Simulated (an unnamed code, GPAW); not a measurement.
# WS2 sheet: optical absorption, part 2 of 2

A sheet has no bulk dielectric constant, so the results for WS2 are given per area. The cell is first relaxed with the unnamed code.

GPAW 26.7.0; DFT, RPBE, plane-wave PAW (GPAW data sets), scalar-relativistic, RPA, optical limit.

So far: Set-up; Relaxation.

## (3) Ground state

The self-consistent density comes first; it also tells whether there is a gap, which decides the occupations and the need for a Drude term.

This step: DFT, RPBE, plane-wave PAW (GPAW data sets), scalar-relativistic, ground state (GPAW 26.7.0).

The cell differs from the one that the last finished run ended in (c 30.050 → 19.125 Å).

File gs.py:

```python
from ase import Atoms
from ase.dft.bandgap import bandgap
from gpaw import GPAW, PW, FermiDirac

atoms = Atoms(['W', 'S', 'S'],
              cell=[[3.20960895, 0.00000000, 0.00000000],
                    [-1.60480448, 2.77960289, 0.00000000],
                    [0.00000000, 0.00000000, 19.12500000]],
              scaled_positions=[[0.00000000, 0.00000000, 0.50000000],
                                [0.33333333, 0.66666667, 0.41774783],
                                [0.33333333, 0.66666667, 0.58225217]],
              pbc=[True, True, False])
atoms.calc = GPAW(mode=PW(450), xc='RPBE', kpts={'size': (8, 8, 1), 'gamma': True},
                  occupations=FermiDirac(0.05), maxiter=150, txt='gs.txt')
print('energy (eV)', atoms.get_potential_energy())
print('Fermi level (eV)', atoms.calc.get_fermi_level())
print('valence electrons', atoms.calc.get_number_of_electrons())
print('gap (eV)', bandgap(atoms.calc, output=None)[0])
print('direct gap (eV)', bandgap(atoms.calc, direct=True, output=None)[0])
atoms.calc.write('gs.gpw')
```

Started as:

```bash
$ OMP_NUM_THREADS=1 python gs.py
```

Numbers of over 12 decimals in the logs are rounded to 6 here.

Output:

```text
__  _  _
 | _ |_)|_||  |
 |__||  | ||/\| - 26.7.0

Versions:
  Python: 3.12.14
  ASE:    3.29.0
  Numpy:  2.5.5
  Scipy:  1.18.1
  Libxc:  7.0.0

Input parameters:
  mode=PW(ecut=450.000000),
  kpts=MonkhorstPack(size=(8, 8, 1), gamma=True),
  maxiter=150,
  occupations=Occupations(name='fermi-dirac', width=0.05, fixmagmom=False),
  xc=XC(name='RPBE')

Diagonalizing LCAO Hamiltonian
Converting LCAO to pw mode

         S

       W
         S

Atoms  # Å, Bohr magnetons
|   | symbol |         x |        y |         z |    initial magnetic moments |
| 0 |      W |  0.000000 | 0.000000 |  9.562500 | ( 0.0000,  0.0000,  0.0000) |
| 1 |      S | -0.000000 | 1.853069 |  7.989427 | ( 0.0000,  0.0000,  0.0000) |
| 2 |      S | -0.000000 | 1.853069 | 11.135573 | ( 0.0000,  0.0000,  0.0000) |

Unit cell  # Å
| periodic |         x |        y |         z |   lengths |     angles |
|      yes |  3.209609 | 0.000000 |  0.000000 |  3.209609 |  90.000000 |
|      yes | -1.604804 | 2.779603 |  0.000000 |  3.209609 |  90.000000 |
|       no |  0.000000 | 0.000000 | 19.125000 | 19.125000 | 120.000000 |

Number of symmetries: 4
Symmetry operations  # r_c * U_cc + t_c -> r_c
|   | kind |            matrix            |
| 0 |  σ   |  1, 1, 0,  0,-1, 0,  0, 0, 1 |
| 1 |  C2  |  1, 1, 0,  0,-1, 0,  0, 0,-1 |
| 2 |  E   |  1, 0, 0,  0, 1, 0,  0, 0, 1 |
| 3 |  σ   |  1, 0, 0,  0, 1, 0,  0, 0,-1 |

BZ-sampling:
  Number of BZ points: 64
  Number of IBZ points: 21

  Monkhorst-Pack size: [8, 8, 1]
  Monkhorst-Pack shift: [0.0625, 0.0625, 0.0]

K-points  # in reciprocal-cell coordinates
|     |                                coordinates |     weight |
|   0 | (  0.00000000,   0.00000000,   0.00000000) | 0.01562500 |
|   1 | (  0.12500000,  -0.25000000,   0.00000000) | 0.03125000 |
|   2 | (  0.12500000,  -0.12500000,   0.00000000) | 0.06250000 |
|   3 | (  0.12500000,   0.00000000,   0.00000000) | 0.03125000 |
|   4 | (  0.25000000,  -0.37500000,   0.00000000) | 0.06250000 |
|   5 | (  0.25000000,  -0.25000000,   0.00000000) | 0.06250000 |
|   6 | (  0.25000000,  -0.12500000,   0.00000000) | 0.06250000 |
|   7 | (  0.25000000,   0.00000000,   0.00000000) | 0.03125000 |
|   8 | (  0.25000000,   0.50000000,   0.00000000) | 0.03125000 |
|   9 | (  0.37500000,  -0.37500000,   0.00000000) | 0.06250000 |
| ... |                                            |            |
|  20 | (  0.50000000,   0.50000000,   0.00000000) | 0.03125000 |

Plane wave coefficients: 3749
Cutoff: 450.000000 eV

Spin-components: 1 (collinear spins)
Bands:           20
Projectors:      16
Spin-degeneracy: 2
Datatype:        complex128

Parallelization:
  kpt:    1
  domain: 1
  band:   1

Density:
  Valence electrons: 26.0
  Components: 1
  Grid points: [16 16 96]
  Charge: 0.0  # |e|

Potential:
  Grid points: [16 16 96]

species:
  W:
    name:    Tungsten
    id:
    Z:       74.0
    valence: 14
    core:    60
    charge:  0.0  # [|e|]
    compensation charges:
      type: gauss
      rc: 0.40  # [Å]
      lmax: 2
    cutoffs:
      filter: 2.36  # [Å]
      core: 3.02  # [Å]
    projectors
    | kind |    occ | energy [eV] | rcut [Å] |
    |   5s |  2.000 |     -78.791 |    1.344 |
    |   6s |  2.000 |      -5.630 |    1.344 |
    |   5p |  6.000 |     -43.201 |    1.355 |
    |   6p |  0.000 |      -1.361 |    1.355 |
    |   5d |  4.000 |      -4.443 |    1.228 |
    |    d |        |      22.768 |    1.228 |

    Using partial waves for W as LCAO basis

  S:
    name:    Sulfur
    id:
    Z:       16.0
    valence: 6
    core:    10
    charge:  0.0  # [|e|]
    compensation charges:
      type: gauss
      rc: 0.24  # [Å]
      lmax: 2
    cutoffs:
      filter: 1.77  # [Å]
      core: 1.66  # [Å]
    projectors
    | kind |    occ | energy [eV] | rcut [Å] |
    |   3s |  2.000 |     -17.247 |    0.974 |
    |   3p |  4.000 |      -6.991 |    0.979 |
    |    s |        |       9.964 |    0.974 |
    |    p |        |      20.220 |    0.979 |
    |    d |        |       0.000 |    0.900 |

    Using partial waves for S as LCAO basis

Reference energy: -460507.702755  # eV

eigensolver:
  PPCG
  Converge bands: occupied
  niter=2

density mixing:
  MSR1-Mixer
  Pratt-step length: 0.05
  Maximum mixing coefficient: 0.75
  Old densities: 10
  SVD Regularization: 0.005
  Good broyden scale: 1.0
  Trust region scale: 1.0
  Backstep threshold: 4.0
  History deletion threshold: 6.0
  Fourier metric: weight=20.0, sigma=0.015

occupation numbers:
  Fermi-Dirac:
    width: 0.0500  # eV

poisson solver:
  ecut: 3600.000000  # eV

xc functional:
  name: RPBE with 2 nearest neighbor stencil

convergence criteria:
- Maximum [total energy] change in last 3 cyles: 0.0005 eV / valence electron
- Maximum integral of absolute [dens]ity change: 0.0001 electrons / valence electron
- Maximum integral of absolute [eigenst]ate change: 4e-08 eV^2 / valence electron
maximum number of iterations: 150

SCF iterations
|iter     |      energy | eigst |  dens |
|iter:   1||  -21.390510 | +0.16 |       |
|iter:   2||  -21.342858 | -1.38 | -1.16 |
|iter:   3||  -21.116707 | -1.37 | -1.21 |
|iter:   4||  -21.067963 | -1.83 | -1.55 |
|iter:   5||  -21.060294 | -2.67 | -1.82 |
|iter:   6||  -21.060285c| -3.34 | -2.12 |
|iter:   7||  -21.060325c| -4.25 | -3.02 |
|iter:   8||  -21.060330c| -4.91 | -3.65 |
|iter:   9||  -21.060331c| -5.43 | -4.31c|
|iter:  10||  -21.060331c| -5.85 | -4.91c|
|iter:  11||  -21.060331c| -6.27 | -5.36c|
|iter:  12||  -21.060331c| -6.63 | -6.06c|
|iter:  13||  -21.060331c| -7.05 | -6.37c|
|iter:  14||  -21.060331c| -7.38 | -6.75c|
|iter:  15||  -21.060331c| -7.71c| -7.09c|

Converged in 15 steps
Energy contributions relative to reference atoms: (reference = -460507.702755)

Energy contributions:
  Kinetic:          11.909564
  Coulomb:         -14.923915
  Zero:              0.123144
  External:          0.000000
  Xc:              -18.169123
  Entropy:          -0.000000
  Spinorbit:         0.000000
  ----------------------------
  Free energy:     -21.060331
  Extrapolated:    -21.060331

dipole moment: (-9.381507, -8.365257, 0.000022)  # |e|*Ang

Fermi level: -0.313
Eigenvalues  # (at kpt = [0.000, 0.000, 0.000])
| band index |      eig [eV] | occ [0-2] |
|          0 |       -75.208 |     2.000 |
|        ... |               |           |
|          5 |       -14.347 |     2.000 |
|          6 |        -7.506 |     2.000 |
|          7 |        -4.126 |     2.000 |
|          8 |        -4.126 |     2.000 |
|          9 |        -3.339 |     2.000 |
|         10 |        -2.922 |     2.000 |
|         11 |        -2.922 |     2.000 |
|         12 |        -1.292 |     2.000 |
|         13 |         1.512 |     0.000 |
|         14 |         1.512 |     0.000 |
|         15 |         1.657 |     0.000 |
|         16 |         1.657 |     0.000 |
|         17 |         3.537 |     0.000 |
|         18 |         3.955 |     0.000 |
|         19 |         4.168 |     0.000 |

Gap: 1.995 eV
Transition (v -> c):
  (s=0, k=0, n=12, [0.00, 0.00, 0.00]) -> (s=0, k=13, n=13, [0.38, 0.25, 0.00])
Direct/indirect transitions are different
Direct gap: 2.178 eV
Transition at: (s=0, k=13, n=12, [0.38, 0.25, 0.00])
vacuum-level: 4.351  # V

--- standard output ---
energy (eV) -21.060331
Fermi level (eV) -0.312837
valence electrons 26.0
gap (eV) 1.995116
direct gap (eV) 2.178359
```

This step gave:

| Property | Result |
| --- | --- |
| energy | -21.06 eV |
| Fermi energy | -0.3128 eV |
| gap on the k-mesh | 1.995 eV |
| direct gap on the mesh | 2.178 eV |
| electrons | 26 |

There is a gap, 2.00 eV on this mesh (points off the mesh can give less), so no carriers' term is needed.

## (4) Bands for the response

At the fixed density, many empty bands are solved on the mesh of the response, since the spectrum sums over them.

This step: DFT, RPBE, plane-wave PAW (GPAW data sets), scalar-relativistic, bands at fixed density (GPAW 26.7.0).

File nscf.py:

```python
from ase.dft.bandgap import bandgap
from gpaw import GPAW, FermiDirac

calc = GPAW('gs.gpw').fixed_density(kpts={'size': (24, 24, 1), 'gamma': True}, nbands=52, convergence={'bands': 46},
                                    occupations=FermiDirac(0.001), txt='nscf.txt')
print('gap (eV)', bandgap(calc, output=None)[0])
print('direct gap (eV)', bandgap(calc, direct=True, output=None)[0])
print('top band over the Fermi level (eV)', min(calc.get_eigenvalues(kpt=k)[45] for k in range(len(calc.get_ibz_k_points()))) - calc.get_fermi_level())
calc.write('full.gpw', mode='all')
```

Started as:

```bash
$ OMP_NUM_THREADS=1 python nscf.py
```

Output:

```text
Diagonalizing LCAO Hamiltonian
Converting LCAO to pw mode
convergence criteria:
- Maximum integral of absolute [eigenst]ate change: 4e-08 eV^2 / valence electron
maximum number of iterations: 150

SCF iterations
|iter     |      energy | eigst |  dens |
|iter:   1||             | +3.38 |       |
|iter:   2||             | +2.00 |       |
|iter:   3||             | +1.04 |       |
|iter:   4||             | -0.05 |       |
|iter:   5||             | -1.08 |       |
|iter:   6||             | -1.99 |       |
|iter:   7||             | -2.81 |       |
|iter:   8||             | -3.55 |       |
|iter:   9||             | -4.16 |       |
|iter:  10||             | -4.72 |       |
|iter:  11||             | -5.13 |       |
|iter:  12||             | -5.47 |       |
|iter:  13||             | -5.74 |       |
|iter:  14||             | -6.07 |       |
|iter:  15||             | -6.38 |       |
|iter:  16||             | -6.72 |       |
|iter:  17||             | -7.07 |       |
|iter:  18||             | -7.39 |       |
|iter:  19||             | -7.67c|       |
SCF steps: 19
  __  _  _
 | _ |_)|_||  |
 |__||  | ||/\| - 26.7.0

Versions:
  Python: 3.12.14
  ASE:    3.29.0
  Numpy:  2.5.5
  Scipy:  1.18.1
  Libxc:  7.0.0

Input parameters:
  mode=PW(ecut=450.000000),
  convergence={'bands': 46},
  gpts=array([16, 16, 96]),
  kpts=MonkhorstPack(size=(24, 24, 1), gamma=True),
  maxiter=150,
  nbands=52,
  occupations=Occupations(name='fermi-dirac', width=0.001, fixmagmom=False),
  parallel={},
  xc=XC(name='RPBE')

--- standard output ---
gap (eV) 1.733824
direct gap (eV) 1.739588
top band over the Fermi level (eV) 17.223549
```

Numbers from this step:

| Item | Value |
| --- | --- |
| gap on the k-mesh | 1.734 eV |
| direct gap on the mesh | 1.740 eV |

## (5) Dielectric function, RPA

Transitions between filled and empty bands, summed over the zone, give the optical response, so mesh, band count and broadening shape it.

The induced potential is part of this response.

This step: DFT, RPBE, plane-wave PAW (GPAW data sets), scalar-relativistic, RPA, optical limit (GPAW 26.7.0).

File df.py:

```python
from gpaw.response.df import DielectricFunction

df = DielectricFunction('full.gpw', frequencies={'type': 'nonlinear', 'domega0': 0.03, 'omega2': 8},
                        ecut=50,
                        eta=0.15,
                        nbands=46,
                        truncation='2D',
                        txt='df.txt')
for direction in ['x', 'z']:
    df.get_polarizability(xc='RPA', direction=direction, filename=f'df_{direction}.csv')
```

Started as:

```bash
$ OMP_NUM_THREADS=1 python df.py
```

Output:

```text
Using integrator: PointIntegrator
NonLinearFrequencyDescriptor(from 0.000 to 98.221 eV, 539 points)
Nonperiodic BCs:  [False False  True]
Using integrator: PointIntegrator
NonLinearFrequencyDescriptor(from 0.000 to 98.221 eV, 539 points)
Nonperiodic BCs:  [False False  True]

Calculating chi0 body with:
    Ground state adapter containing:
    Number of spins: 1
    Number of kpoints: 576
    Number of irreducible kpoints: 157
    Number of completely occupied states: 13
    Number of partially occupied states: 13

    Linear response parametrization:
    q_c: [0.0, 0.0, 0.0]
    Number of frequency points: 539
    Planewave cutoff: 50.0
    Number of bands: 46
    Number of planewaves: 125
    Broadening (eta): 0.15

Integrating chi0 body.

Symmetries of q_c:
    Direct symmetries (Uq -> q): 4
    Indirect symmetries (TUq -> q): 4
In total 8 allowed symmetries.

157 groups of equivalent kpoints. 72.743056% reduction.

Integral kind: spectral function

Calculating chi0 optical extensions with:
    Ground state adapter containing:
    Number of spins: 1
    Number of kpoints: 576
    Number of irreducible kpoints: 157
    Number of completely occupied states: 13
    Number of partially occupied states: 13

    Linear response parametrization:
    Number of frequency points: 539
    Planewave cutoff: 50.0
    Number of bands: 46
    Number of planewaves: 125
    Broadening (eta): 0.15
Integrating chi0 head and wings.

Symmetries of q_c:
    Direct symmetries (Uq -> q): 4
    Indirect symmetries (TUq -> q): 4
In total 8 allowed symmetries.

157 groups of equivalent kpoints. 72.743056% reduction.

Integral kind: spectral function wings
```

Read-outs, printed or worked out from the files:

```
static polarisability along x : 5.550 Å
strongest absorbance peak     : 3.147 eV
peak absorbance               : 15.76 %
```

Some rows of df_x.csv (energy; Re and Im without local fields; Re and Im with them):

```text
0.000000, 5.940380, -0.000000, 5.550004, -0.000000
0.460735, 6.047956, 0.073266, 5.646493, 0.065580
0.943989, 6.442490, 0.188730, 5.998156, 0.167161
1.451455, 7.466908, 0.556426, 6.896125, 0.479160
1.984998, 7.788566, 2.694984, 7.245437, 2.311845
2.546682, 9.985864, 5.149672, 9.222936, 3.952657
3.138794, 2.447901, 8.993846, 4.215047, 9.460505
3.763875, 2.438773, 4.801622, 1.647825, 5.490172
4.424758, 1.488377, 6.443222, 0.953880, 6.209215
5.124608, 0.066492, 5.029922, -0.403629, 4.682618
5.866977, -0.530490, 4.269424, -0.572955, 3.749992
6.655862, -0.910568, 4.188960, -0.629592, 3.832539
7.495775, -1.829894, 2.474488, -1.806579, 2.397926
8.391833, -1.006230, 2.202404, -1.017426, 2.113307
9.349861, -0.467856, 1.816764, -0.704694, 1.665269
10.376517, -0.709235, 1.913160, -0.787529, 1.527342
11.479449, -1.223123, 1.851079, -1.060369, 1.557280
12.667487, -1.193639, 1.516683, -0.921431, 1.179378
13.950874, -1.199434, 1.046295, -0.911886, 0.845273
15.341572, -1.096275, 0.683708, -0.869159, 0.650916
16.853625, -0.964007, 0.425192, -0.747525, 0.370550
```

The absorbance of the free sheet, E ∥ x has structure finer than the step of the table below, so its rows give means over 1 eV, whole bins alone (the curve runs from 0 to 17.2 eV). Peaks (eV: height): 3.1: 15.8, 4.5: 15.0, 6.7: 14.0, 11.3: 11.0.

Values under the direct gap are tails of Lorentzian lines. Absorbance of the free sheet, E ∥ x against photon energy; means over each step:

| photon energy (eV) | absorbance of the free sheet, E ∥ x (%) |
| --- | --- |
| 1 | 0.162 |
| 2 | 2.69 |
| 3 | 12.6 |
| 4 | 13.4 |
| 5 | 13.6 |
| 6 | 12.5 |
| 7 | 13.0 |
| 8 | 9.44 |
| 9 | 8.69 |
| 10 | 9.33 |
| 11 | 9.91 |
| 12 | 9.29 |
| 13 | 8.40 |
| 14 | 7.00 |
| 15 | 6.36 |
| 16 | 5.44 |

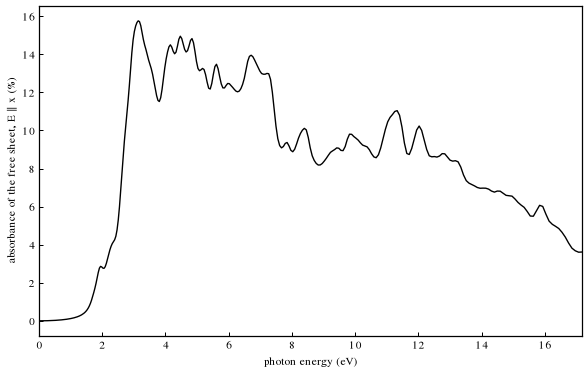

Absorbance of the free sheet, E ∥ x, plotted against photon energy.

Values under the direct gap are tails of Lorentzian lines. Im polarisability per area against photon energy; read off at these points:

| photon energy (eV) | E ∥ x (Å) | E ∥ z (Å) |
| --- | --- | --- |
| 0.0 | 0 | 0 |
| 1.0 | 0.184 | 4.2e-4 |
| 2.0 | 2.27 | 9.9e-4 |
| 3.0 | 9.35 | 0.00380 |
| 4.0 | 6.18 | 0.0117 |
| 5.0 | 4.93 | 0.0199 |
| 6.0 | 3.75 | 0.0326 |
| 7.0 | 3.40 | 0.0476 |
| 8.0 | 1.93 | 0.0681 |
| 9.0 | 1.59 | 0.0678 |
| 10.0 | 1.68 | 0.0859 |
| 11.0 | 1.65 | 0.0718 |
| 12.0 | 1.49 | 0.112 |
| 13.0 | 1.12 | 0.120 |
| 14.0 | 0.843 | 0.144 |
| 15.0 | 0.728 | 0.149 |
| 16.0 | 0.598 | 0.182 |
| 16.6 | 0.447 | 0.234 |
| 17.0 | 0.351 | 0.216 |

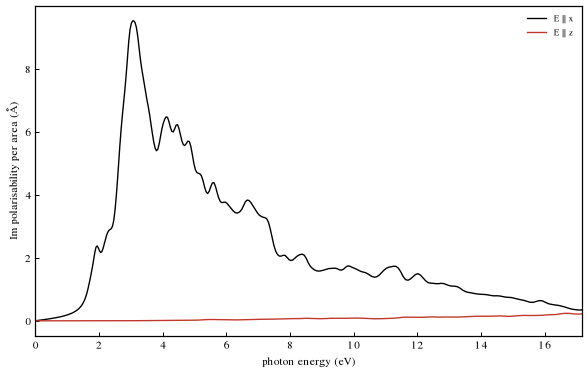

Im polarisability per area against photon energy.

The Re polarisability per area by photon energy:

| photon energy (eV) | E ∥ x (Å) | E ∥ z (Å) |
| --- | --- | --- |
| 0 | 5.55 | 0.371 |
| 1 | 6.06 | 0.373 |
| 2 | 7.25 | 0.377 |
| 3 | 6.39 | 0.386 |
| 4 | 2.25 | 0.393 |
| 5 | -0.572 | 0.412 |
| 6 | -0.593 | 0.401 |
| 7 | -1.21 | 0.422 |
| 8 | -1.08 | 0.428 |
| 9 | -0.779 | 0.425 |
| 10 | -0.777 | 0.430 |
| 11 | -0.564 | 0.459 |
| 12 | -0.880 | 0.463 |
| 13 | -0.976 | 0.470 |
| 14 | -0.906 | 0.491 |
| 15 | -0.880 | 0.523 |
| 16 | -0.854 | 0.558 |
| 17 | -0.697 | 0.562 |

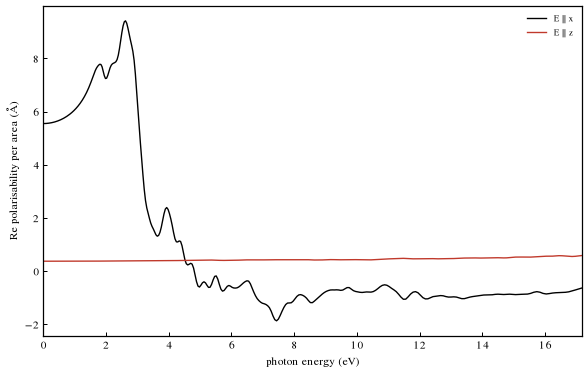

Re polarisability per area, plotted against photon energy.

## (6) Results

| Property | Result |
| --- | --- |
| static polarisability along x | 5.55 Å |
| strongest absorbance peak | 3.15 eV |
| peak absorbance | 15.8 % |

**Reading.** At this level (RPBE, RPA) the WS2 sheet has a static in-plane polarisability of 5.55 Å and absorbs 3.8 % of green light at normal incidence. In the base run the highest peak of the absorbance is 15.8 % of normally incident light, at 3.15 eV (E ∥ x, up to 17 eV). On the mesh the gap is 1.73 eV and the least direct gap 1.74 eV. Excitons and phonon-assisted transitions are missing; RPBE gaps are as a rule too small, which pulls the onset down and the polarisability up. Spin-orbit coupling is left out although heavy atoms are present. The sum runs over mesh points, so small or evenly spaced maxima can still be ripples of the mesh. The curves end at 17 eV, about where the summed bands run out. GPAW gives the polarisability directly, with the Coulomb interaction cut off across the sheet. In this version of GPAW the matrix elements of the optical limit are incomplete, which can lower ε − 1 by up to a tenth where first-row anions or d states rule, and shift it by more in d metals. Besides steps told in other documents, this task had 2 runs with a known fault of program or setting; those not told in a step above aren't shown.

[Machine, clock and banner lines and Python warnings are left out of the logs.]

[Logs are printed without paths, hosts, clocks, repeated set-up lines and the standing remarks that a program may print on its own settings, such as how far it seeks lower states.]

[Hosts, paths, dates, database ids (printed as entryN), source tags and the programs' standing remarks are cut or masked in the printed files.]
